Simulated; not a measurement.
# Th3N4: band edges against volume, part 3 of 4

How does the volume move the gap of Th3N4?

DFT PBEsol, scalar-relativistic, plane waves, PAW.

So far, gap (eV): step 3 (curvature at the band edges) 1.39; step 6 (V/V0 1.05) 1.54.

### Step 9. Curvature at the band edges, V/V0 1.025

Input file input.yaml:

```yaml
crystal:
  lattice:
    - [1.9458695266, 1.123448295, 9.2779189594]
    - [-1.9458695266, 1.123448295, 9.2779189594]
    - [0.0, -2.24689659, 9.2779189594]
  atoms:
    - { symbol: Th, position: [1.0, 0.0, 0.0] }
    - { symbol: Th, position: [0.2212363954, 0.2212363954, 0.2212363954] }
    - { symbol: Th, position: [0.7787636046, 0.7787636046, 0.7787636046] }
    - { symbol: "N", position: [0.3766974796, 0.3766974796, 0.3766974796] }
    - { symbol: "N", position: [0.6233025204, 0.6233025204, 0.6233025204] }
    - { symbol: "N", position: [0.1330617515, 0.1330617515, 0.1330617515] }
    - { symbol: "N", position: [0.8669382485, 0.8669382485, 0.8669382485] }
kpoints:
  mp_grid: { grid: [9, 9, 9] }
hamiltonian:
  xc: pbesol
scf:
  occupations: { method: gaussian, width: 0.01 }
  n_extra_bands: 13
output:
  eigenvalues: true
  eigenstates:
    kpoints:
      - [0.0, -0.5, -0.5]
      - [0.002477558, -0.502477558, -0.5]
      - [0.001430419, -0.498569581, -0.502860838]
      - [0.011813013, -0.488186987, -0.488186987]
      - [0.002763357, -0.500740439, -0.502022918]
      - [0.000740439, -0.502763357, -0.497977082]
      - [0.01010496, -0.493398836, -0.491646938]
      - [-0.006601164, -0.51010496, -0.508353062]
      [... 204 more points cut here ...]
checkpoint:
  read: start.run
  write: ck
  compress: false
  write_wavefunctions: false
  write_every: 100000
```

Run with:

```bash
$ dft run input.yaml --threads 4 --pin off --max-ram 9216MiB --backend cpu --events-out ev --progress --plain --runs-dir out
```

Numbers of over 12 decimals in the logs are rounded to 6 here.

The program printed:

```text
[...]
Crystal: 7 atoms, lattice volume = 121.694 Å³
Basis set: ecut = 420 eV, 2425 PW (Γ), FFT grids on a1−a3, a2−a3, a3
Bands: 41, of which v1, the nominal top of the filled ones, is band 28 counted from 1 (27 counted from 0)
Symmetry: 12 space group operations
[...]
k-points: 85 of 729
[...]
--- Band table (eV; the first three rows and the last of 85) ---
  k-point 0: bands = [... 24 lower, 10.9419, 12.2539, 12.2539, 12.6920, 14.9329, 15.3632, 15.7165, 15.7165, ... 9 higher]
  k-point 1: bands = [... 24 lower, 11.5238, 11.9413, 12.2505, 12.5863, 15.0686, 15.2071, 15.8401, 15.9657, ... 9 higher]
  k-point 2: bands = [... 24 lower, 11.7115, 11.9296, 12.2975, 12.4683, 14.9046, 15.4109, 16.0333, 16.1211, ... 9 higher]
  k-point 84: bands = [... 24 lower, 11.5045, 11.9922, 12.2708, 12.5716, 15.1790, 15.5528, 15.8088, 15.9026, ... 9 higher]
[key lines of the parts left out:]
SCF converged after 2 iterations
Free energy (F): -40693.920551 eV
Fermi energy:    13.967524 eV
```

Run time: 5.9 s. Hardware: 4 threads of AMD EPYC 9B45 (Zen 5), shared host; peak memory 0.81 GiB.

Principal masses from central differences at 0.008 and 0.03 1/Å; none where several bands meet, where no mass tensor could be fitted or where the gap at the point is too small for a parabola. Band extrema:

```
      band  point  k1      k2       k3  valleys in the zone  degeneracy  E - E_VBM (eV)  direct gap there (eV)  m1 (m_e)  m2 (m_e)  m3 (m_e)  DOS mass of one valley (m_e)  conductivity mass (m_e)  non-parabolicity (1/eV)
conduction      F   0    -0.5     -0.5                    3           1           1.459                  2.109     0.504     0.718       4.6                          1.19                    0.835                        -
conduction      Γ   0       0        0                    1           1           1.702                  2.241     0.752     0.752      1.24                         0.888                    0.865                        -
   valence    S_0   0  0.3401  -0.3401                    6           1               0                  1.838     0.623     0.916      15.5                          2.07                     1.09                        -
   valence      Γ   0       0        0                    1           1         -0.5388                  2.241     0.492       1.1      1.11                         0.845                    0.782                        -
```

At V/V0 = 1.025 the gap is 1.46 eV, from S0 to F, against 1.54 eV (S0 to F) at 1.05.

### Step 10. Another volume, V/V0 0.975

The next volume of the series.

The cell differs from the one that the last finished run ended in (a 9.546 → 9.321 Å, b 9.546 → 9.321 Å, c 9.546 → 9.321 Å, α 23.5 → 23.8°, β 23.5 → 23.8°, γ 23.5 → 23.8°).

Input file input.yaml:

```yaml
crystal:
  lattice:
    - [1.9212175917, 1.1092154938, 9.0532736834]
    - [-1.9212175917, 1.1092154938, 9.0532736834]
    - [0.0, -2.2184309875, 9.0532736834]
  atoms:
    - { symbol: Th, position: [1.0, 0.0, 0.0] }
    - { symbol: Th, position: [0.2217405347, 0.2217405347, 0.2217405347] }
    - { symbol: Th, position: [0.7782594653, 0.7782594653, 0.7782594653] }
    - { symbol: "N", position: [0.3768617894, 0.3768617894, 0.3768617894] }
    - { symbol: "N", position: [0.6231382106, 0.6231382106, 0.6231382106] }
    - { symbol: "N", position: [0.1327483349, 0.1327483349, 0.1327483349] }
    - { symbol: "N", position: [0.8672516651, 0.8672516651, 0.8672516651] }
kpoints:
  mp_grid: { grid: [9, 9, 9] }
hamiltonian:
  xc: pbesol
scf:
  occupations: { method: gaussian, width: 0.02 }
output:
  forces: true
  stress: true
  eigenvalues: true
relax:
  adjacent_minimum: "off"
  f_tol: 0.001
  max_steps: 60
  cell: { stress_tol: 0.02, fix: [volume] }
```

The program printed:

```text
[...]
Crystal: 7 atoms, lattice volume = 115.758 Å³
Basis set: ecut = 420 eV, 2239 PW (Γ), FFT grids on a1−a3, a2−a3, a3, exchange–correlation on 54×54×128 points (8 copies of the dense FFT grid, shifted against one another)
Bands: 35, of which v1, the nominal top of the filled ones, is band 28 counted from 1 (27 counted from 0)
Symmetry: 12 space group operations
[...]
- [0, -2.226178, 8.990371]
  atoms:
    - { symbol: Th, position: [1.0, 5.551115123125783e-17, -5.551115123125783e-17] }
    - { symbol: Th, position: [0.222244, 0.222244, 0.222244] }
    - { symbol: Th, position: [0.777756, 0.777756, 0.777756] }
    - { symbol: N, position: [0.376996, 0.376996, 0.376996] }
    - { symbol: N, position: [0.623004, 0.623004, 0.623004] }
    - { symbol: N, position: [0.132450, 0.132450, 0.132450] }
    - { symbol: N, position: [0.867550, 0.867550, 0.867550] }
[key lines of the parts left out:]
SCF converged after 5 iterations
Free energy (F): -40694.064057 eV
Fermi energy:    14.801911 eV
P = ⅓ Tr σ = -0.4362 GPa (-4.362 kbar)
```

Run time: 19 s. Hardware: 4 threads; peak memory 0.69 GiB.

Relaxation path:

```
step  energy less that of the first step (eV)  largest force component (eV/Å)  pressure (GPa)  volume (Å³)
   1                                   0.0000                          0.2948            0.42       115.76
   2                                   0.0491                          1.0642           -2.28       115.76
   3                                  -0.0069                          0.0183           -0.49       115.76
   4                                  -0.0070                          0.0096           -0.42       115.76
   5                                  -0.0070                          0.0029           -0.42       115.76
   6                                  -0.0070                          0.0006           -0.42       115.76
  7*                                  -0.0072                          0.0005           -0.42       115.76
   8                                  -0.0072                          0.0004           -0.44       115.76
  9*                                  -0.0072                          0.0004           -0.44       115.76
```

Relaxation steps marked * repeat the geometry before them on a plane-wave basis chosen anew for their cell, so energy and pressure can jump there. Relaxation step 2 was tried and not accepted.

Forces are held to the 12 operations that the run works with; a distortion that breaks them can't arise in this run.

| conventional cell, symmetrised | before | after | change |
| --- | --- | --- | --- |
| a (Å) | 3.842 | 3.856 | +0.3 % |
| b (Å) | 3.842 | 3.856 | +0.3 % |
| c (Å) | 27.160 | 26.971 | -0.7 % |
| volume (Å³/atom) | 16.54 | 16.54 | -0.0 % |

The atoms that moved most (Å, as changes of fractional coordinates times the final cell):

| atom | dx | dy | dz | length |
| --- | --- | --- | --- | --- |
| Th3 | 0.000 | 0.000 | -0.014 | 0.014 |
| Th2 | 0.000 | 0.000 | 0.014 | 0.014 |
| N6 | 0.000 | 0.000 | -0.008 | 0.008 |
| N7 | 0.000 | 0.000 | 0.008 | 0.008 |

The relaxation ends with a largest force component of 4.5e-4 eV/Å.

### Step 11. Bands over the whole zone, V/V0 0.975

Input file input.yaml:

```yaml
crystal:
  lattice:
    - [1.9279269751, 1.113089158, 8.9903706893]
    - [-1.9279269751, 1.113089158, 8.9903706893]
    - [0.0, -2.226178316, 8.9903706893]
  atoms:
    - { symbol: Th, position: [1.0, 0.0, 0.0] }
    - { symbol: Th, position: [0.222244496, 0.222244496, 0.222244496] }
    - { symbol: Th, position: [0.777755504, 0.777755504, 0.777755504] }
    - { symbol: "N", position: [0.376996384, 0.376996384, 0.376996384] }
    - { symbol: "N", position: [0.623003616, 0.623003616, 0.623003616] }
    - { symbol: "N", position: [0.1324501238, 0.1324501238, 0.1324501238] }
    - { symbol: "N", position: [0.8675498762, 0.8675498762, 0.8675498762] }
kpoints:
  mp_grid: { grid: [9, 9, 9] }
  band_path:
    path:
      - [[0.0, 0.0, 0.0], [0.5, 0.5, 0.5], [0.82311421, 0.17688579, 0.5]]
      - [[0.5, -0.17688579, 0.17688579], [0.5, 0.0, 0.0], [0.0, 0.0, 0.0], [0.33844289, -0.33844289, 0.0]]
      - [[0.66155711, 0.0, 0.33844289], [0.5, 0.0, 0.5], [0.0, 0.0, 0.0]]
    npoints: 8
hamiltonian:
  xc: pbesol
scf:
  occupations: { method: gaussian, width: 0.01 }
  n_extra_bands: 13
output:
  eigenvalues: true
  boltztrap: { nscf_kmesh: [12, 12, 12] }
checkpoint:
  read: start.run
  write: ck
  compress: false
  write_wavefunctions: false
  write_every: 100000
```

The program printed:

```text
[...]
Crystal: 7 atoms, lattice volume = 115.758 Å³
Basis set: ecut = 420 eV, 2281 PW (Γ), FFT grids on a1−a3, a2−a3, a3
Bands: 41, of which v1, the nominal top of the filled ones, is band 28 counted from 1 (27 counted from 0)
Symmetry: 12 space group operations
[...]
k-points: 85 of 729
[...]
--- Band table (eV; the first three rows and the last of 85) ---
  k-point 0: bands = [... 24 lower, 11.6689, 12.9390, 12.9390, 13.4647, 15.8826, 16.1980, 16.3787, 16.3787, ... 9 higher]
  k-point 1: bands = [... 24 lower, 12.2827, 12.6464, 12.9545, 13.3521, 15.9198, 16.0149, 16.5260, 16.7884, ... 9 higher]
  k-point 2: bands = [... 24 lower, 12.4996, 12.7017, 13.0471, 13.2447, 15.6616, 16.2455, 16.8706, 16.9389, ... 9 higher]
  k-point 84: bands = [... 24 lower, 12.2231, 12.7414, 12.9852, 13.3454, 16.0844, 16.3982, 16.6073, 16.7644, ... 9 higher]
[key lines of the parts left out:]
SCF converged after 2 iterations
Free energy (F): -40694.064054 eV
Fermi energy:    14.801795 eV
```

The job ended after 6.2 s (4 threads; peak memory 0.73 GiB; 22 s of CPU time).

The electronic bands at the labelled points (eV, zero at the Fermi level of the run; v1 is the highest filled band, c1 the lowest empty one):

```csv
point,v4,v3,v2,v1,c1,c2,c3,c4
Γ,-3.13,-1.86,-1.86,-1.34,1.08,1.40,1.58,1.58
T,-2.37,-1.89,-1.75,-1.75,1.27,1.75,1.75,1.96
H2,-2.13,-1.87,-1.45,-0.67,1.15,1.57,1.97,2.00
jump to H0,-2.13,-1.87,-1.45,-0.67,1.15,1.57,1.97,2.00
L,-2.00,-1.81,-1.39,-1.22,0.98,1.65,2.14,2.58
Γ,-3.13,-1.86,-1.86,-1.34,1.08,1.40,1.58,1.58
S0,-2.10,-1.85,-1.45,-0.67,1.14,1.61,1.87,2.04
jump to S2,-2.10,-1.85,-1.45,-0.67,1.14,1.61,1.87,2.04
F,-1.74,-1.61,-1.42,-1.38,0.65,1.92,2.18,2.46
Γ,-3.13,-1.86,-1.86,-1.34,1.08,1.40,1.58,1.58
```

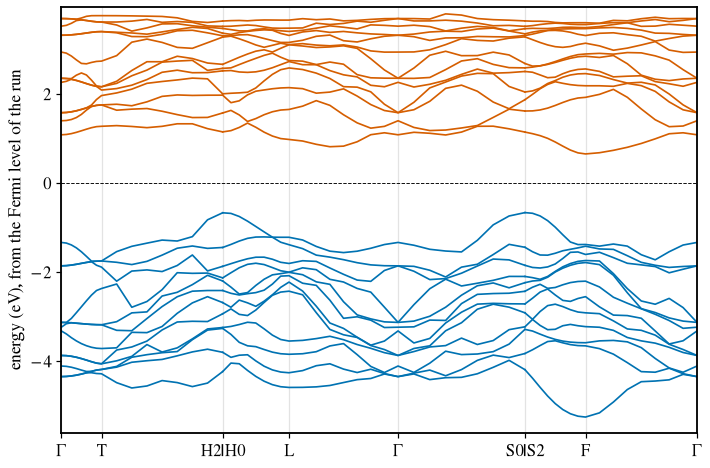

Electronic bands along the path; lines of filled and empty bands in two colours.

The path shows an indirect gap of 1.32 eV (valence top at S0, conduction bottom at F). The least direct gap is 1.79 eV.

### Step 12. Effective masses, V/V0 0.975

input.yaml, the sections that differ from step 11:

```yaml
kpoints:
  mp_grid: { grid: [9, 9, 9] }
output:
  eigenvalues: true
  eigenstates:
    kpoints:
      - [0.0, -0.5, -0.5]
      - [0.002454713, -0.502454713, -0.5]
      - [0.001417229, -0.498582771, -0.502834458]
      - [0.011446895, -0.488553105, -0.488553105]
      - [0.002737876, -0.500733612, -0.502004265]
      - [0.000733612, -0.502737876, -0.497995735]
      - [0.009829922, -0.493641567, -0.491905823]
      - [-0.006358433, -0.509829922, -0.508094177]
      [... 98 more points cut here ...]
# crystal, hamiltonian, scf, checkpoint: as in step 11
```

The program printed:

```text
[...]
Crystal: 7 atoms, lattice volume = 115.758 Å³
Basis set: ecut = 420 eV, 2281 PW (Γ), FFT grids on a1−a3, a2−a3, a3
Bands: 41, of which v1, the nominal top of the filled ones, is band 28 counted from 1 (27 counted from 0)
Symmetry: 12 space group operations
[...]
k-points: 85 of 729
[...]
--- Band table (eV; the first three rows and the last of 85) ---
  k-point 0: bands = [... 24 lower, 11.6689, 12.9390, 12.9390, 13.4647, 15.8826, 16.1980, 16.3787, 16.3787, ... 9 higher]
  k-point 1: bands = [... 24 lower, 12.2827, 12.6464, 12.9545, 13.3521, 15.9198, 16.0149, 16.5260, 16.7884, ... 9 higher]
  k-point 2: bands = [... 24 lower, 12.4996, 12.7017, 13.0471, 13.2447, 15.6616, 16.2455, 16.8706, 16.9389, ... 9 higher]
  k-point 84: bands = [... 24 lower, 12.2231, 12.7414, 12.9852, 13.3454, 16.0844, 16.3982, 16.6073, 16.7644, ... 9 higher]
[key lines of the parts left out:]
SCF converged after 2 iterations
Free energy (F): -40694.064054 eV
Fermi energy:    14.801795 eV
```

Elapsed: 4.1 s, on 4 threads; peak memory 0.67 GiB.

Principal masses from central differences at 0.008 and 0.03 1/Å; none where several bands meet, where no mass tensor could be fitted or where the gap at the point is too small for a parabola. Band extrema:

```csv
band,point,k1,k2,k3,valleys in the zone,degeneracy,E - E_VBM (eV),direct gap there (eV),m1 (m_e),m2 (m_e),m3 (m_e),DOS mass of one valley (m_e),conductivity mass (m_e),non-parabolicity (1/eV)
conduction,F,0,-0.5,-0.5,3,1,1.318,2.034,0.479,0.693,4.38,1.13,0.798,-
valence,"(0,-0.66,-0.34)",0,0.3411,-0.3411,6,1,0,1.804,0.592,0.857,14.6,1.95,1.03,-
```

At V/V0 = 0.975 the gap is 1.32 eV, from k = (0, -0.66, -0.34) to F, against 1.46 eV (S0 to F) at 1.025.

### Step 13. Another volume, V/V0 0.95

The next volume of the series.

The cell differs from the one that the last finished run ended in (a 9.262 → 9.241 Å, b 9.262 → 9.241 Å, c 9.262 → 9.241 Å, α 24.0 → 23.8°, β 24.0 → 23.8°, γ 24.0 → 23.8°).

Input file input.yaml:

```yaml
crystal:
  lattice:
    - [1.9046545469, 1.0996528154, 8.9752243368]
    - [-1.9046545469, 1.0996528154, 8.9752243368]
    - [0.0, -2.1993056308, 8.9752243368]
  atoms:
    - { symbol: Th, position: [1.0, 0.0, 0.0] }
    - { symbol: Th, position: [0.2217405347, 0.2217405347, 0.2217405347] }
    - { symbol: Th, position: [0.7782594653, 0.7782594653, 0.7782594653] }
    - { symbol: "N", position: [0.3768617894, 0.3768617894, 0.3768617894] }
    - { symbol: "N", position: [0.6231382106, 0.6231382106, 0.6231382106] }
    - { symbol: "N", position: [0.1327483349, 0.1327483349, 0.1327483349] }
    - { symbol: "N", position: [0.8672516651, 0.8672516651, 0.8672516651] }
kpoints:
  mp_grid: { grid: [9, 9, 9] }
hamiltonian:
  xc: pbesol
scf:
  occupations: { method: gaussian, width: 0.02 }
output:
  forces: true
  stress: true
  eigenvalues: true
relax:
  adjacent_minimum: "off"
  f_tol: 0.001
  max_steps: 60
  cell: { stress_tol: 0.02, fix: [volume] }
```

The program printed:

```text
[...]
Crystal: 7 atoms, lattice volume = 112.789 Å³
Basis set: ecut = 420 eV, 2201 PW (Γ), FFT grids on a1−a3, a2−a3, a3, exchange–correlation on 54×54×128 points (8 copies of the dense FFT grid, shifted against one another)
Bands: 35, of which v1, the nominal top of the filled ones, is band 28 counted from 1 (27 counted from 0)
Symmetry: 12 space group operations
[...]
- [0, -2.217116, 8.831607]
  atoms:
    - { symbol: Th, position: [1.0, 0.0, 5.551115123125783e-17] }
    - { symbol: Th, position: [0.222799, 0.222799, 0.222799] }
    - { symbol: Th, position: [0.777201, 0.777201, 0.777201] }
    - { symbol: N, position: [0.377074, 0.377074, 0.377074] }
    - { symbol: N, position: [0.622926, 0.622926, 0.622926] }
    - { symbol: N, position: [0.132061, 0.132061, 0.132061] }
    - { symbol: N, position: [0.867939, 0.867939, 0.867939] }
[key lines of the parts left out:]
SCF converged after 5 iterations
Free energy (F): -40694.036605 eV
Fermi energy:    15.247025 eV
P = ⅓ Tr σ = 3.4678 GPa (34.678 kbar)
```

Wall time 21 s (4 threads); peak memory 0.69 GiB; 80 s of CPU time.

Relaxation path:

```
step  energy less that of the first step (eV)  largest force component (eV/Å)  pressure (GPa)  volume (Å³)
   1                                   0.0000                          0.6177            5.45       112.79
   2                                   0.1625                          1.9851           -0.01       112.79
   3                                  -0.0322                          0.0564            3.39       112.79
   4                                  -0.0324                          0.0228            3.50       112.79
   5                                  -0.0325                          0.0114            3.49       112.79
   6                                  -0.0325                          0.0022            3.50       112.79
   7                                  -0.0325                          0.0001            3.50       112.79
  8*                                  -0.0331                          0.0004            3.50       112.79
   9                                  -0.0331                          0.0001            3.47       112.79
 10*                                  -0.0332                          0.0001            3.47       112.79
```

Relaxation steps marked * repeat the geometry before them on a plane-wave basis chosen anew for their cell, so energy and pressure can jump there. Relaxation step 2 was tried and not accepted.

Forces are held to the 12 operations that the run works with; a distortion that breaks them can't arise in this run.

```csv
"conventional cell, symmetrised",before,after,change
a (Å),3.809,3.840,+0.8 %
b (Å),3.809,3.840,+0.8 %
c (Å),26.926,26.495,-1.6 %
volume (Å³/atom),16.11,16.11,-0.0 %
```

The atoms that moved most (Å, as changes of fractional coordinates times the final cell):

```
atom     dx     dy      dz  length
 Th2  0.000  0.000   0.028   0.028
 Th3  0.000  0.000  -0.028   0.028
  N6  0.000  0.000  -0.018   0.018
  N7  0.000  0.000   0.018   0.018
  N5  0.000  0.000  -0.006   0.006
  N4  0.000  0.000   0.006   0.006
```

The relaxed structure:

```
Th N
1.0
     1.92008    1.10856    8.83161
    -1.92008    1.10856    8.83161
     0.00000   -2.21712    8.83161
Th N
3 4
Direct
  0.00000 0.00000 0.00000
  0.22280 0.22280 0.22280
  0.77720 0.77720 0.77720
  0.37707 0.37707 0.37707
  0.62293 0.62293 0.62293
  0.13206 0.13206 0.13206
  0.86794 0.86794 0.86794
```

The relaxation ends with a largest force component of 9.3e-5 eV/Å.

(Part 3 of 4 ends here.)

[Launcher and loader lines and one remark on files are left out of these logs.]

[Logs are printed without paths, hosts, clocks, repeated set-up lines and the standing remarks that a program may print on its own settings, such as how far it seeks lower states.]

[Hosts, paths, dates, database ids (printed as entryN), source tags and the programs' standing remarks are cut or masked in the printed files.]
